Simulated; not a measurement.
# The substitutional impurity Se_O in ZnO (P6_3mc) at charge 0, part 2 of 2

Wanted: the geometry of Se_O at charge 0 in ZnO (P6_3mc), and the states that it brings. We take a cell of 72 host atoms with 1 O taken out and 1 Se put in.

Plane-wave PAW DFT, r2SCAN; relaxation and single points of a defect supercell.

So far: The structure; Relaxing the atoms, r2SCAN.

### 2. Relaxing the atoms, r2SCAN (continued)

Level of this step: plane-wave PAW DFT, r2SCAN; relaxation of all atoms of a defect supercell; PAW set soft_1.

Step by step:

```csv
step,energy less that of the first step (eV),largest force component (eV/Å)
1,0.0000,8.1355
2,-3.9356,2.1323
3,-5.1194,0.2610
4,-5.1531,0.0396
5,-5.1545,0.0271
6,-5.1546,0.0066
```

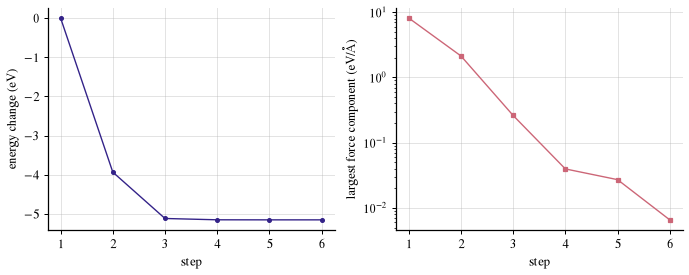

Energy and largest force along the relaxation.

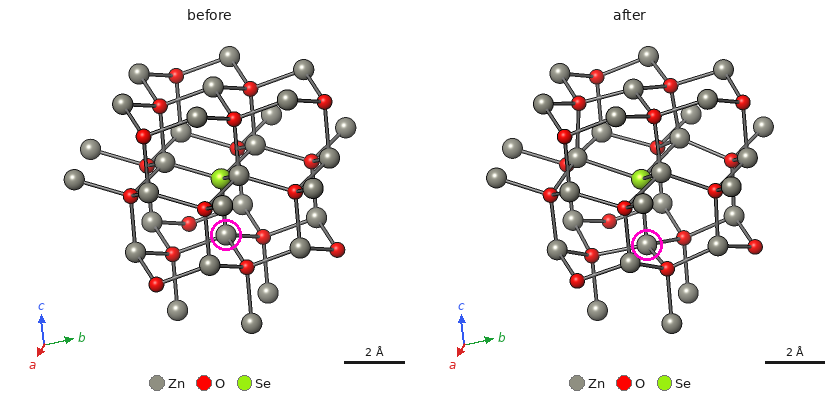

Before and after: the atoms that start within 5 Å of the centre. Zn33, which moves most, is ringed if it is among them.

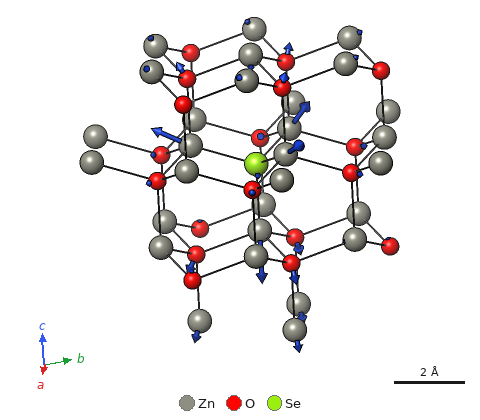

Displacements in the relaxation from the typed sites near the centre, exaggerated, the mean shift taken out; the longest in the cell stands for 0.43 Å.

The atoms that moved most (Å, from the sites as typed, ahead of the random displacement, the mean shift of all atoms taken out):

```csv
atom,dx,dy,dz,length
Zn33,0.003,-0.003,-0.426,0.426
Zn38,-0.255,0.148,0.140,0.327
Zn62,0.248,0.145,0.140,0.320
Zn30,-0.001,-0.284,0.141,0.317
O28,0.002,-0.065,-0.132,0.147
O60,0.056,0.029,-0.132,0.146
O36,-0.052,0.030,-0.130,0.144
Zn58,0.031,0.021,-0.122,0.127
```

The largest force component ends at 0.0066 eV/Å, within the tolerance of 0.02 eV/Å. The energy fell by 5.15 eV, counted from the randomly displaced start.

Neighbours of Se35 at the end:

```csv
atom,distance (Å)
Zn30,2.310
Zn62,2.310
Zn38,2.311
Zn33,2.344
Zn37,3.232
O43,3.295
O36,3.295
O67,3.295
O3,3.295
O11,3.297
O27,3.299
O59,3.299
O60,3.302
O28,3.305
```

### 3. Single point

Defect states can disperse in a cell of this size, so the energy is taken again at a 2×2×2 shifted mesh, on the relaxed structure. This run also reports how far each state near the gap is spread.

The sampling is now a 2×2×2 shifted mesh.

File q0.point/input.yaml:

```yaml
crystal:
  checkpoint: "../q0.relax.run"
  host: checkpoint
basis:
  ecutwfc: 500
  xc_grid: 2
hamiltonian:
  xc: r2scan
  pseudopotentials: { kind: paw, paw: { folder: soft_1 } }
kpoints:
  mp_grid: { grid: [2, 2, 2], shift: [0.5, 0.5, 0.5] }
scf:
  occupations: { method: fermi_dirac, width: 0.01 }
  max_iter: 60
output:
  forces: true
  eigenvalues: true
  charged_corrections:
    epsilon: [5.3, 5.3, 5.34]
    static_epsilon: [10.07, 10.07, 10.93]
    defect_position: [0.555556, 0.444444, 0.439946]
  eigenstates: { localisation: true }
  populations: true
  band_densities: [{ bands: [v1, v1] }, { bands: [c1, c1] }]
  write_density: true
  write_potential: true
  volumetric_format: npy
  elf: true
checkpoint:
  read: "../q0.relax.run"
  write: "../q0.point.run"
  compress: false
  write_wavefunctions: false
  write_every: 100000
```

Launch:

```bash
$ dft run input.yaml --threads 4 --pin off --max-ram 15073MiB --backend cpu --events-out ev --progress --plain --runs-dir out
```

Numbers of over 12 decimals in the logs are rounded to 6 here.

The program printed:

```text
[...]
crystal.checkpoint: the structure is that of <dir>, a `relax` run, at its step 6: its result, under r2scan at a charge of 0 e; 72 atoms read, 0 with a starting moment; crystal.structure_sha256 for this input is
[...]
Crystal: 72 atoms, lattice volume = 850.248 Å³
Basis set: ecut = 500 eV, 21561 PW (Γ), exchange–correlation on 144×144×160 points (8 copies of the dense FFT grid, shifted against one another)
Bands: 401, of which v1, the nominal top of the filled ones, is band 329 counted from 1 (328 counted from 0)
Symmetry: 1 space group operations
[...]
k-points: 4 of 8 (time reversal used)
[...]
Stability of the state it starts from, as read at its close in the unpolarized treatment: not read negative (Ritz values of 1 − χ₀K, real part plus size of imaginary part, from 1.0 to 1.1, by its mixing steps under no symmetry)
[...]
SCF iter   8: F=-145126.686010 eV  HF=-145126.686010 eV  |F-HF|=2.88e-9  |Δ(HF+E_count)|=   6.55e-9  Δρ=6.95e-7  dr2=6.41e-9  dr2_τ=9.73e-11  ethr=1.52e-11  ⟨swp⟩=8.0  Hψ=9363  notcnv=0
SCF 1 converged in 8 iterations: F = -145126.686010 eV  dr2 = 6.41e-9
[...]
SCF converged after 8 iterations
Free energy (F): -145126.686010 eV
[...]
Internal energy: -145126.686010 eV  (E = F + TS)
E sigma→0 (E₀):  -145126.686010 eV
Fermi energy:    8.299435 eV
[...]
--- Forces (eV/Å), atoms counted from 1 ---
  atom   1  Zn    -0.00529332     0.00656536     0.00703918
  atom   2  Zn     0.00645053    -0.00731140     0.00368859
  atom   3  O     -0.00778475    -0.00535958    -0.00777014
  [... 7 atoms left out ...]
  atom  11  O      0.00562880     0.00609943    -0.00548484
  [... 15 atoms left out ...]
  atom  27  O     -0.00020513    -0.00158194    -0.00701301
  [... 2 atoms left out ...]
  atom  30  Zn     0.00299028    -0.00577263     0.00337819
  [... 2 atoms left out ...]
  atom  33  Zn    -0.00377207     0.00285116     0.00422207
  [... 1 atom left out ...]
  atom  35  Se     0.00331536    -0.00345772    -0.01023045
  [... 1 atom left out ...]
  atom  37  Zn    -0.00040819     0.00249794     0.00619279
  atom  38  Zn     0.00355095    -0.00371351     0.00805116
  [... 20 atoms left out ...]
  atom  59  O     -0.00288949     0.00364624    -0.00846269
  [... 2 atoms left out ...]
  atom  62  Zn     0.00346666    -0.00463297     0.00722639
  [... 10 atoms left out ...]
  max |Σ_I F_I| component: 3.07e-3 eV/Å
--- Band table (eV) ---
[...]
[... further k-points left out ...]
--- Löwdin populations: 72 sites ---
  site symbol       q [e]
     0     Zn     10.5150
     1     Zn     10.5159
     2      O      7.3170
  [... 7 atoms left out ...]
    10      O      7.3168
  [... 15 atoms left out ...]
    26      O      7.3168
  [... 2 atoms left out ...]
    29     Zn     10.5579
  [... 2 atoms left out ...]
    32     Zn     10.5524
  [... 1 atom left out ...]
    34     Se     17.1578
  [... 1 atom left out ...]
    36     Zn     10.5195
    37     Zn     10.5580
  [... 20 atoms left out ...]
    58      O      7.3168
  [... 2 atoms left out ...]
    61     Zn     10.5579
  [... 10 atoms left out ...]
  spilling = 0.009107 (of n_electrons = 658.000000)
--- Band densities, each state counted as filled ---
  window                                       electrons  max residual (eV)  cut levels
  bands: [v1, v1]                               2.000000             1.2e-9           0
  bands: [c1, c1]                               2.000000             6.4e-5           0
```

Wall time 3.5 min (4 threads of Arm Neoverse V1, shared host); peak memory 7.6 GiB; 14 min of CPU time.

The column dr2 measures how far the density is from self-consistency, as an energy; F and HF (Harris–Foulkes) agree once it is small.

Under r2SCAN at a 2×2×2 shifted mesh the largest force component on this structure is 0.02 eV/Å.

From eigenstates.tsv, first k-point; energies on the run's zero. The participation number counts the atoms that a state is spread over, of 72; bands count from 0.

```csv
spin,band,energy (eV),occupation,participation,largest share on,share
both,323,6.728,2.00,52.7,O63,0.04
both,324,6.828,2.00,55.4,O20,0.03
both,325,6.885,2.00,53.6,O52,0.03
both,326,6.998,2.00,12.9,Se35,0.24
both,327,7.110,2.00,12.1,Se35,0.24
both,328,7.218,2.00,11.4,Se35,0.24
both,329,9.861,0.00,70.8,O24,0.02
both,330,10.695,0.00,59.6,O48,0.03
both,331,10.782,0.00,58.0,O39,0.03
both,332,11.030,0.00,68.4,O23,0.02
both,333,11.598,0.00,58.2,O52,0.03
```

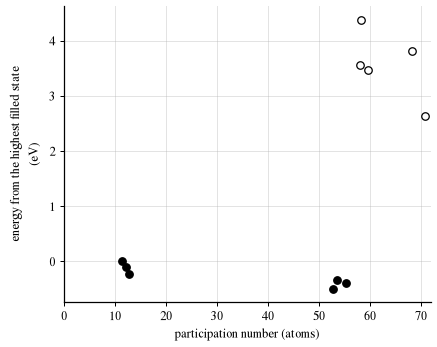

States next to the filling edge at the first k-point: energy against spread. Filled marks are occupied, open marks empty.

Under r2SCAN at the first k-point of a 2×2×2 shifted mesh, the highest filled state is spread over 11 of 72 atoms, and the lowest empty one, 2.64 eV above it, is spread over 71 of 72 atoms.

Valence electrons by atom (Löwdin), nearest atoms first, with the excess over far atoms of the same element, which can also hold differences between inequivalent host sites (the log counts sites from 0):

```csv
atom,distance from the centre (Å),electrons,excess
Se35,0.06,17.158,-
Zn30,2.28,10.558,0.041
Zn62,2.30,10.558,0.041
Zn38,2.30,10.558,0.041
Zn33,2.40,10.552,0.036
Zn37,3.17,10.519,0.003
O3,3.29,7.317,-0.002
O27,3.29,7.317,-0.002
```

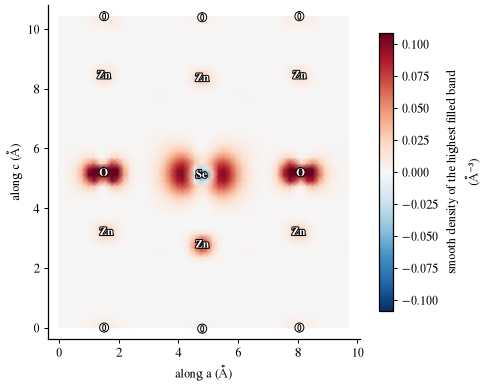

Smooth density of the highest filled band in the ac plane at fractional y = 0.444, through the centre, with atoms of Zn and O and Se within 0.45 Å of it.

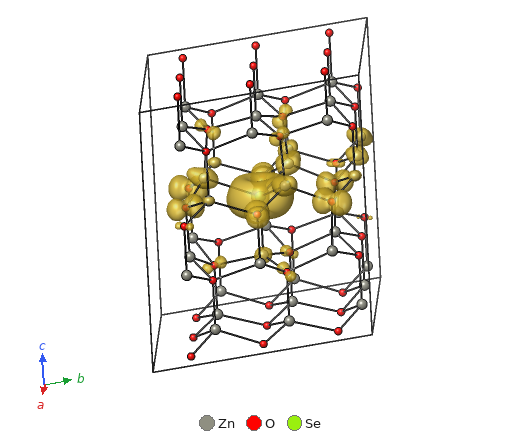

Surfaces of smooth density of the highest filled band = ±0.03 Å⁻³, which hold about 50 % of the integral of its size. The two colours are the two signs.

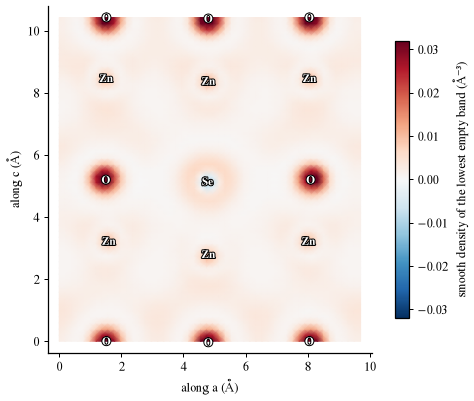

Smooth density of the lowest empty band in the ac plane at fractional y = 0.444, through the centre, with atoms of Zn and O and Se within 0.45 Å of it.

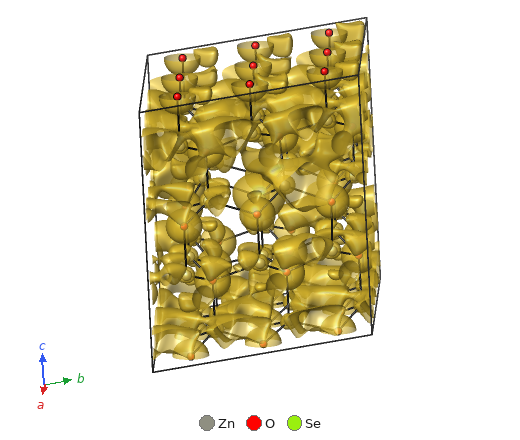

Surfaces of smooth density of the lowest empty band = ±0.0027 Å⁻³, which hold about 50 % of the integral of its size. The two colours are the two signs.

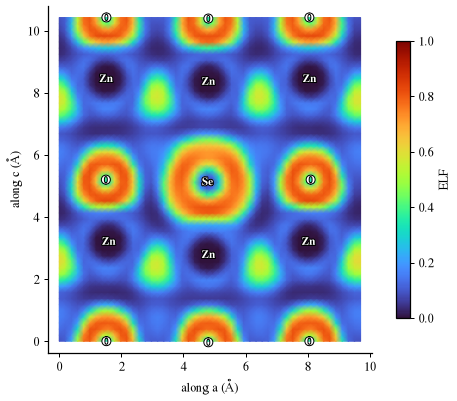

ELF in the ac plane at fractional y = 0.444, through the centre, with atoms of Zn and O and Se within 0.45 Å of it. It is the smooth field of the valence electrons, not physical close to the nuclei.

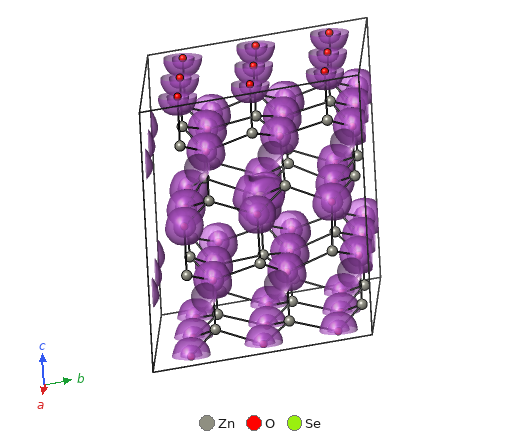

Surface of ELF = 0.76.

From the caveats of place-levels on the r2SCAN run of this state at a 2×2×2 shifted mesh, each cut to its opening words:

- charge 0: its displacements don't fall off away from the defect: farther atoms stand 0.034 Å off the host's places

### 4. Summary of results

```yaml
charge: 0
total_moment: none, the run has no spin polarisation
energy_gained_in_the_first_finished_relaxation_of_this_state_as_set_up: 5.15 eV, from the randomly displaced start
largest_displacement_from_the_ideal_sites: 0.43 Å
neighbours_of_se35: Zn 2.31, Zn 2.31, Zn 2.31, Zn 2.34, Zn 3.23, O 3.29, O 3.29, O 3.30, O 3.30, O 3.30, O 3.30, O 3.30, O 3.30, O 3.31 Å
move_of_se35_off_its_site: 0.06 Å
highest_filled_state_at_the_first_k_point: spread over 11 of 72 atoms
lowest_empty_state_at_the_first_k_point: 2.64 eV above it, spread over 71 of 72 atoms
```

What this shows: At charge 0 the cell relaxes by 5.15 eV from its start (a figure that depends in part on that start) in its first finished relaxation; after the last one (r2SCAN) atoms stand up to 0.43 Å from the ideal sites; at the first k-point the highest filled state is spread over 11 of 72 atoms and the lowest empty one lies 2.64 eV above it. place-levels (r2SCAN) holds charge 0 at 0 μB, and puts (+1/0) at 0.00 eV (with band filling) and (0/−1) at 1.26 eV (with band filling) above the valence top, with a gap of 1.23 eV. The energy fell by 5.155 eV from the randomly displaced start; against the sites as typed, Zn33 ends farthest off, by 0.43 Å, once the mean shift is taken out. What this leaves open: r2SCAN makes the gap too small and tends to spread out bound carriers.

[Logs are printed without paths, hosts, clocks, repeated set-up lines and the standing remarks that a program may print on its own settings, such as how far it seeks lower states.]

[Hosts, paths, dates, database ids (printed as entryN), source tags and the programs' standing remarks are cut or masked in the printed files.]

[A defect's name tells the site on which it was built; relaxed atoms can leave that site.]

[For some hosts the program warned that the k-mesh of the response run may be too coarse for force constants and the static dielectric constant; such warnings are not shown here.]
